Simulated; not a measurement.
Field-gradient calculation of Nb₃Sn

The run: field-gradient calculation of Nb₃Sn (Pm-3n, 8 atoms in the cell). Method and program: DFT, PBE, plane waves, PAW, no spin polarisation.

The structure derives from an entry of the Crystallography Open Database. Figures and captions count atoms from 1; the log counts them from 0 in places.

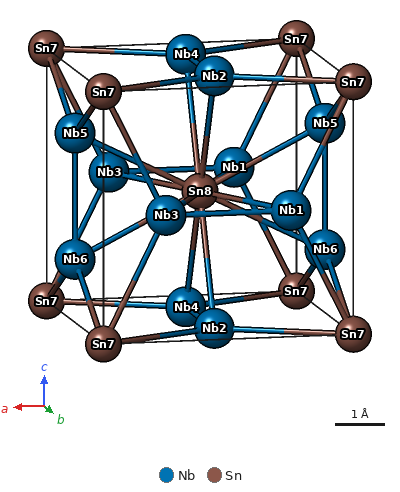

Fig. 1: The input geometry (ball-and-stick view of the cell of the calculation, seen at an oblique angle; atoms are numbered from 1 in the order of the input).

Input file:
```yaml
crystal:
  lattice:
    - [5.2821, 0.0, 0.0]
    - [0.0, 5.2821, 0.0]
    - [0.0, 0.0, 5.2821]
  atoms:
    - { symbol: Nb, position: [0.25, 0.0, 0.5] }
    - { symbol: Nb, position: [0.5, 0.75, 0.0] }
    - { symbol: Nb, position: [0.75, 0.0, 0.5] }
    - { symbol: Nb, position: [0.5, 0.25, 0.0] }
    - { symbol: Nb, position: [0.0, 0.5, 0.75] }
    - { symbol: Nb, position: [0.0, 0.5, 0.25] }
    - { symbol: Sn, position: [0.0, 0.0, 0.0] }
    - { symbol: Sn, position: [0.5, 0.5, 0.5] }
kpoints:
  mp_grid: { grid: [6, 6, 6] }
scf:
  occupations: { method: fermi_dirac, width: 0.05 }
  mixing: { preconditioner: kerker_dos }
hamiltonian:
  xc: pbe
  pseudopotentials: { kind: paw }
output:
  forces: true
  stress: true
  populations: true
  efg:
    quadrupole_moments_barn: { Nb: -0.32, Sn: -0.132 }
    contact_densities: true
  write_density: true
  write_potential: true
  elf: true
  volumetric_format: npy
basis:
  ecutwfc: "29.4 Ry"
```

Run on 1 thread of Arm Neoverse V2, 112 GiB of memory available, shared host.

Launched with:
```bash
dft run input.yaml --threads 1 --pin off --max-ram 3072MiB --backend cpu --events-out ev --progress --plain --runs-dir out
```

What the program printed:
```
Warning: basis.ecutwfc = 400.00737781602356 eV is below the records' recommended 420 eV, and the density's cutoff is lower with it unless basis.ecutrho_ratio is high enough to keep the records' density cutoff: compare with a run at a higher cutoff
Nb, Sn: output.efg is read without spin–orbit coupling, which moves field gradients at and beside such atoms by some per cent and up to a factor of two; PAW files take it under magnetization.noncollinear and magnetization.spin_orbit
Engine: dft, aarch64-unknown-linux-gnu
Pseudopotentials: kind: paw
Pseudopotential: Nb, paw, valence charge 13, recommended cutoff 420 eV (normal), Nb.paw
Pseudopotential: Sn, paw, valence charge 14, recommended cutoff 420 eV (normal), Sn.paw
Functional definition: PBE
  parameter kappa = 0.804
  parameter beta = 0.06672455060314922
  exchange = pbe_x(kappa = kappa, mu = beta*pi^2/3)
  correlation = pbe_c(beta = beta)
Crystal: 8 atoms, lattice volume = 147.374 Å³
Basis set: ecut = 400.00737781602356 eV, 2721 PW (Γ), exchange–correlation on 72×72×72 points (8 copies of the dense FFT grid, shifted against one another)
Bands: 64, of which v1, the nominal top of the filled ones, is band 53 counted from 1 (52 counted from 0)
Symmetry: 48 space group operations
Space group: Pm-3n (ITA 223), of the structure as read, at distance tolerance 5.3e-5 Å
k-points: 20 of 216
Non-local potential: Nb, projectors of the file, l = 0: 3, l = 1: 2, l = 2: 2, l = 3: 1
Non-local potential: Sn, projectors of the file, l = 0: 2, l = 1: 2, l = 2: 2, l = 3: 2
PAW form: soft (Blöchl's): semilocal exchange-correlation on the pseudo side does not see the compensation charge
PAW one-centre angular grid: Nb, 590 points (default); XC on 64 Gauss nodes
PAW one-centre angular grid: Sn, 590 points (default); XC on 64 Gauss nodes
Initial density: superposition of atomic densities (neutral atoms: chi_scale 0, normalization atom), corrected by the library's trained network
Initial wavefunctions: pseudopotential atomic-orbital guess
Functional: x = pbe(κ = 0.804, μ = 0.2195149727645171), c = pbe(β = 0.06672455060314922)
SCF iter   1: F=—  HF=-39363.549580 eV  |F-HF|=—  |Δ(HF+E_count)|=         —  Δρ=5.23e-3  dr2=4.03e-2  ethr=1.77e-3  ⟨swp⟩=6.0  Hψ=4563  notcnv=0  defer=6
SCF iter   2: F=—  HF=-39363.544081 eV  |F-HF|=—  |Δ(HF+E_count)|=   5.50e-3  Δρ=3.69e-3  dr2=2.21e-2  ethr=3.80e-5  ⟨swp⟩=1.0  Hψ=1480  notcnv=0  defer=36
SCF iter   3: F=—  HF=-39363.536880 eV  |F-HF|=—  |Δ(HF+E_count)|=   7.20e-3  Δρ=9.25e-4  dr2=1.47e-3  ethr=2.08e-5  ⟨swp⟩=2.8  Hψ=2101  notcnv=0  defer=36
SCF iter   4: F=—  HF=-39363.536488 eV  |F-HF|=—  |Δ(HF+E_count)|=   3.93e-4  Δρ=2.80e-4  dr2=9.67e-5  ethr=1.38e-6  ⟨swp⟩=2.6  Hψ=2017  notcnv=0  defer=36
SCF iter   5: F=—  HF=-39363.536617 eV  |F-HF|=—  |Δ(HF+E_count)|=   1.29e-4  Δρ=1.14e-4  dr2=1.72e-5  ethr=9.12e-8  ⟨swp⟩=2.0  Hψ=1463  notcnv=0  defer=36
SCF iter   6: F=—  HF=-39363.536615 eV  |F-HF|=—  |Δ(HF+E_count)|=   1.90e-6  Δρ=4.27e-5  dr2=2.35e-6  ethr=1.62e-8  ⟨swp⟩=1.0  Hψ=1221  notcnv=0  defer=36
SCF iter   7: F=—  HF=-39363.536615 eV  |F-HF|=—  |Δ(HF+E_count)|=   2.16e-7  Δρ=1.27e-5  dr2=1.98e-7  ethr=2.22e-9  ⟨swp⟩=1.1  Hψ=1223  notcnv=0  defer=36
SCF iter   8: F=-39363.536615 eV  HF=-39363.536615 eV  |F-HF|=4.85e-9  |Δ(HF+E_count)|=  2.62e-10  Δρ=3.24e-6  dr2=1.37e-8  ethr=9.43e-11  ⟨swp⟩=12.4  Hψ=7315  notcnv=0
SCF 1 converged in 8 iterations: F = -39363.536615 eV  dr2 = 1.37e-8
  greatest PAW one-centre occupation: 0.998 electrons in one spin orbital (limit 2), on the Nb atom at site 5 (counted from 0), in its partial waves of l = 0
```

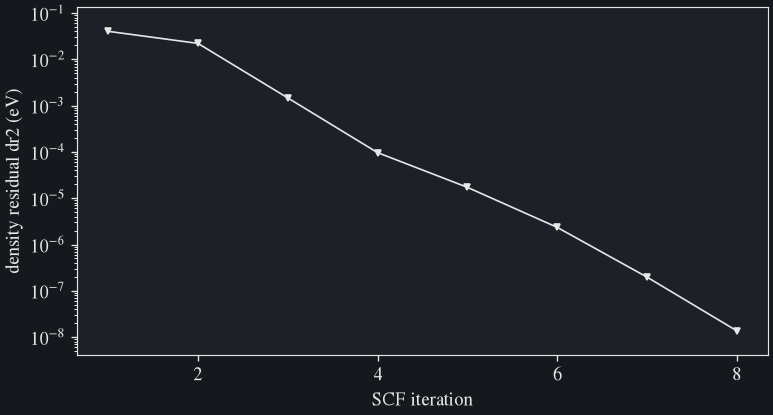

Fig. 2: Convergence of the self-consistent field: density residual dr2 against the SCF iteration. The residual falls at every step.

```
SCF converged after 8 iterations
Free energy (F): -39363.536615 eV
Harris-Foulkes:  -39363.536615 eV  (|F-HF|=4.85e-9)
Internal energy: -39363.432012 eV  (E = F + TS)
E sigma→0 (E₀):  -39363.484314 eV
Entropy (-TS):   -0.104602 eV (-13.075 meV/atom)
Fermi energy:    17.292339 eV
--- Per-component energies (eV) ---
  E_band       = -433.219816
  E_kinetic    = 2750.444974
  E_local      = -5381.321075  (includes V_loc(G=0)·N_el)
  E_nonlocal   = 657.770507
  E_hartree    = 2191.311571
  E_xc         = -1820.167844
  E_vxc        = -1473.430382  (∫ρ·V_xc dr)
  E_paw        = -26721.874204  (= ΣΔE_a)
  E_vpaw       = -1369.309183  (= ΣTr[D̂ρ^β])
  E_aug_tail   = 0.000042  (compensation charges beyond the density's cutoff)
  E_ewald      = -11039.595982
  E_smearing   = -0.104602  (= −TS)
  E_closure    = -0.000000  (closes the sum)
  Σ components = -39363.536615   (vs F -39363.536615, Δ=0.00e0)
--- Forces (eV/Å), atoms counted from 1 ---
  atom   1  Nb    -0.00000000     0.00000000     0.00000000
  atom   2  Nb    -0.00000000    -0.00000000    -0.00000000
  atom   3  Nb     0.00000000    -0.00000000     0.00000000
  atom   4  Nb     0.00000000     0.00000000    -0.00000000
  atom   5  Nb     0.00000000    -0.00000000    -0.00000000
  atom   6  Nb     0.00000000    -0.00000000     0.00000000
  atom   7  Sn     0.00000000    -0.00000000     0.00000000
  atom   8  Sn     0.00000000     0.00000000     0.00000000
  max |Σ_I F_I| component: 2.33e-17 eV/Å
--- Stress (GPa, compression-positive) ---
        3.495780      -0.000000       0.000000
       -0.000000       3.495780       0.000000
        0.000000       0.000000       3.495780
  P = ⅓ Tr σ = 3.4958 GPa (34.958 kbar)
--- PAW observables at the nuclei: V_zz in 10²¹ V/m², potentials from the cell's mean, atoms counted from 1 ---
  atom   1  Nb V_zz =    +5.908343   η = 0.0000   by run symmetry: allowed   C_q = -45.7162 MHz
            electrostatic potential = -6144.752348 V   contact ρ = 540911.946441 e/Å³
  atom   2  Nb V_zz =    +5.908343   η = 0.0000   by run symmetry: allowed   C_q = -45.7162 MHz
            electrostatic potential = -6144.752348 V   contact ρ = 540911.946441 e/Å³
  atom   3  Nb V_zz =    +5.908343   η = 0.0000   by run symmetry: allowed   C_q = -45.7162 MHz
            electrostatic potential = -6144.752348 V   contact ρ = 540911.946441 e/Å³
  atom   4  Nb V_zz =    +5.908343   η = 0.0000   by run symmetry: allowed   C_q = -45.7162 MHz
            electrostatic potential = -6144.752348 V   contact ρ = 540911.946441 e/Å³
  atom   5  Nb V_zz =    +5.908343   η = 0.0000   by run symmetry: allowed   C_q = -45.7162 MHz
            electrostatic potential = -6144.752348 V   contact ρ = 540911.946441 e/Å³
  atom   6  Nb V_zz =    +5.908343   η = 0.0000   by run symmetry: allowed   C_q = -45.7162 MHz
            electrostatic potential = -6144.752348 V   contact ρ = 540911.946441 e/Å³
  atom   7  Sn V_zz =    +0.000000   η = 0.0000   by run symmetry: forbidden   C_q = -0.0000 MHz
            electrostatic potential = -8181.644354 V   contact ρ = 1236324.779354 e/Å³
  atom   8  Sn V_zz =    +0.000000   η = 0.0000   by run symmetry: forbidden   C_q = -0.0000 MHz
            electrostatic potential = -8181.644354 V   contact ρ = 1236324.779354 e/Å³
--- Band table (eV; the first three rows and the last of 20) ---
  k-point 0: bands = ["-37.2592", "-37.1859", "-37.1859", "-36.9621", "-36.9621", "-36.9621", "-14.1967", "-14.1967", "-14.0473", "-13.4762", "-13.4762", "-13.4762", "-13.1175", "-13.1175", "-13.1175", "-13.0960", "-13.0960", "-13.0960", "-13.0026", "-13.0026", "-13.0026", "-12.3984", "-12.3984", "-12.3984", "-3.5357", "-3.5357", "-3.5207", "-3.5207", "-3.4955", "-3.4955", "-3.4955", "-3.4922", "-3.4922", "-3.4922", "8.0077", "9.5301", "13.6705", "13.6705", "13.6705", "14.0430", "14.0430", "14.0430", "14.4739", "14.4739", "14.9655", "15.4489", "15.4489", "15.4489", "15.9033", "16.7372", "16.7372", "16.7372", "17.2241", "17.2241", "19.6746", "19.6746", "19.6746", "19.7755", "20.7593", "20.7593", "20.9400", "20.9400", "21.0760", "21.0760"]
  k-point 1: bands = ["-37.2511", "-37.1895", "-37.1745", "-36.9788", "-36.9621", "-36.9621", "-14.1924", "-14.1504", "-13.9967", "-13.4733", "-13.4733", "-13.4477", "-13.1504", "-13.1504", "-13.1208", "-13.1098", "-13.0570", "-13.0570", "-13.0109", "-13.0109", "-13.0103", "-12.5262", "-12.3987", "-12.3987", "-3.5352", "-3.5331", "-3.5220", "-3.5205", "-3.4980", "-3.4980", "-3.4954", "-3.4931", "-3.4931", "-3.4925", "8.1615", "9.4846", "13.5562", "13.7292", "13.7292", "13.7520", "14.1287", "14.1287", "14.3831", "14.9096", "15.1675", "15.3383", "15.4294", "15.4294", "15.9818", "16.7180", "16.7882", "16.7882", "17.2811", "17.2903", "19.4073", "19.5745", "19.5745", "20.1467", "20.4195", "20.5264", "20.6184", "20.8210", "20.8210", "20.9023"]
  k-point 2: bands = ["-37.2333", "-37.1998", "-37.1388", "-37.0237", "-36.9621", "-36.9621", "-14.1801", "-14.1422", "-13.7294", "-13.4681", "-13.4681", "-13.3736", "-13.1884", "-13.1727", "-13.1727", "-13.0889", "-13.0368", "-13.0368", "-13.0315", "-13.0124", "-13.0124", "-12.8656", "-12.3995", "-12.3995", "-3.5335", "-3.5280", "-3.5249", "-3.5204", "-3.5049", "-3.5049", "-3.4950", "-3.4934", "-3.4930", "-3.4930", "8.5617", "9.3367", "12.9974", "13.2616", "13.8309", "13.8309", "14.3043", "14.3043", "14.9668", "15.2470", "15.3437", "15.5712", "15.5712", "15.9540", "16.1888", "16.6317", "16.6413", "16.6413", "17.1769", "17.2586", "18.5888", "19.4538", "19.4538", "20.0767", "20.0833", "20.1881", "20.2935", "20.3358", "20.3358", "20.9547"]
  k-point 19: bands = ["-37.0879", "-37.0879", "-37.0879", "-37.0879", "-37.0879", "-37.0879", "-13.4121", "-13.4121", "-13.3735", "-13.3735", "-13.3735", "-13.3735", "-13.3735", "-13.3735", "-13.1083", "-13.1083", "-13.1083", "-13.1083", "-13.1083", "-13.1083", "-13.0648", "-13.0648", "-13.0648", "-13.0648", "-3.5226", "-3.5226", "-3.5226", "-3.5226", "-3.5076", "-3.5076", "-3.5076", "-3.5076", "-3.5076", "-3.5076", "9.6987", "9.6987", "13.8151", "13.8151", "13.8151", "13.8151", "13.8151", "13.8151", "15.8870", "15.8870", "15.8870", "15.8870", "15.8870", "15.8870", "17.3189", "17.3189", "17.3189", "17.3189", "17.4115", "17.4115", "17.4115", "17.4115", "17.4115", "17.4115", "19.7893", "19.7893", "19.7893", "19.7893", "19.7893", "19.7893"]
--- Löwdin populations: 8 sites ---
  site symbol       q [e]
     0     Nb     12.9256
     1     Nb     12.9256
     2     Nb     12.9256
     3     Nb     12.9256
     4     Nb     12.9256
     5     Nb     12.9256
     6     Sn     14.0185
     7     Sn     14.0185
  spilling = 0.003860 (of n_electrons = 106.000000)
```

File rho_z.tsv:
```
# z_ang	rho[e/angstrom^3]
# format = dft-planar-average/11
# lattice	5.282100000	0.000000000	0.000000000
# lattice	0.000000000	5.282100000	0.000000000
# lattice	0.000000000	0.000000000	5.282100000
# sites	8
# site	41	1.320525000	0.000000000	2.641050000
# site	41	2.641050000	3.961575000	0.000000000
# site	41	3.961575000	0.000000000	2.641050000
# site	41	2.641050000	1.320525000	0.000000000
# site	41	0.000000000	2.641050000	3.961575000
# site	41	0.000000000	2.641050000	1.320525000
# site	50	0.000000000	0.000000000	0.000000000
# site	50	2.641050000	2.641050000	2.641050000
0.000000	1.233473e0
0.146725	1.176518e0
0.293450	1.020097e0
0.440175	8.119607e-1
0.586900	6.233423e-1
0.733625	5.091799e-1
0.880350	4.748802e-1
1.027075	4.851080e-1
1.173800	5.016144e-1
1.320525	5.078083e-1
1.467250	5.016144e-1
1.613975	4.851080e-1
1.760700	4.748802e-1
1.907425	5.091799e-1
2.054150	6.233423e-1
2.200875	8.119607e-1
2.347600	1.020097e0
2.494325	1.176518e0
2.641050	1.233473e0
2.787775	1.176518e0
2.934500	1.020097e0
3.081225	8.119607e-1
3.227950	6.233423e-1
3.374675	5.091799e-1
3.521400	4.748802e-1
3.668125	4.851080e-1
3.814850	5.016144e-1
3.961575	5.078083e-1
4.108300	5.016144e-1
4.255025	4.851080e-1
4.401750	4.748802e-1
4.548475	5.091799e-1
4.695200	6.233423e-1
4.841925	8.119607e-1
4.988650	1.020097e0
5.135375	1.176518e0
```

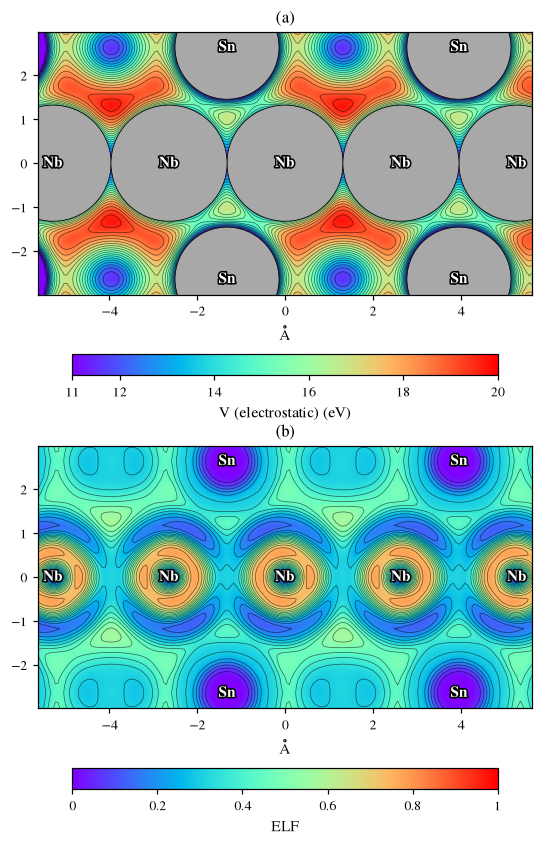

Fig. 3: (a) electrostatic potential (local pseudopotential plus Hartree) felt by an electron; (b) electron localisation function on the (010) plane of the conventional cell. Grey discs, where drawn, cover atomic cores. The section cuts through Nb and Sn sites. Nb–Nb (2.64 Å): the ELF is about 0.30 at the midpoint (no shared electron pair). Nb–Sn (2.95 Å): the ELF is about 0.30 at the midpoint (no shared electron pair). The strong features right at Nb lie inside the PAW spheres (semicore, d or f shells) and say nothing about bonding. Outside the cores the potential energy rises away from the atoms and is highest about 1.9 Å from the nearest atoms; outside the discs it spans about 8 eV, and its zero is arbitrary. Core electrons are frozen (PAW), so the fields are smoothed inside the atomic spheres.

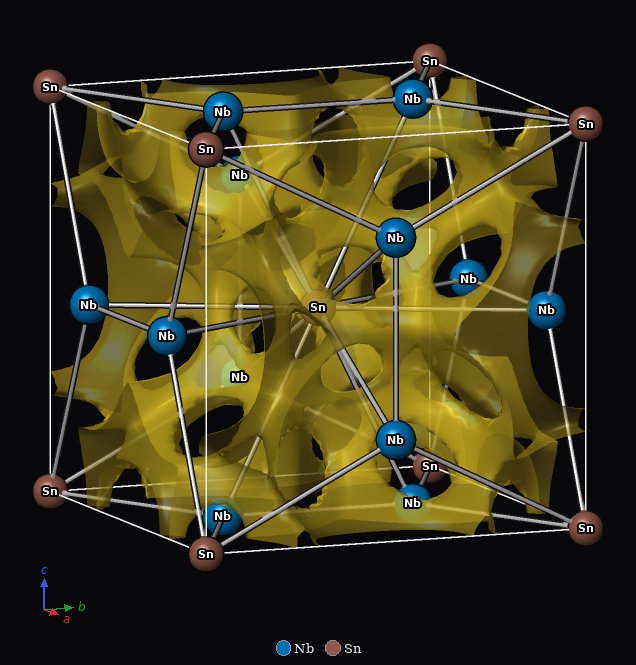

Fig. 4: Isosurface of the electron localisation function at 0.4 (yellow), seen slightly off an axis. Only the valence region is drawn (cores and ρ < 0.01 e/Å³ removed). Sticks mark near contacts. The outline is the cell set on symmetry axes. The ELF exceeds this value in one network that runs through the whole crystal, counted in one cell of 8 atoms. Along the contacts the grid gives the following. Nb–Nb (2.64 Å): the ELF is about 0.30 at the midpoint; no localised pair between them. Nb–Sn (2.95 Å): the ELF is about 0.30 at the midpoint; no localised pair between them.

Summary:

```csv
quantity,value
outcome,converged
space group (tolerance 0.01 Å),Pm-3n (223)
electrons treated,106
free energy,−39363.5366 eV
Fermi energy,17.292 eV
pressure,3.50 GPa
field gradient V_zz (10²¹ V/m²),"Nb 5.91, Nb 5.91, Nb 5.91, Nb 5.91, Nb 5.91, Nb 5.91, Sn 0.0000, Sn 0.0000"
largest force (length of the vector),under 0.001 eV/Å
wall time,17 s
peak memory,0.51 GiB
```

Remarks:

Settings chosen away from the usual ones: scf.mixing.preconditioner = "kerker_dos", basis.ecutwfc = "29.4 Ry". Warnings of the run: the cutoff is below the recommended one; the field gradients leave out spin–orbit coupling.
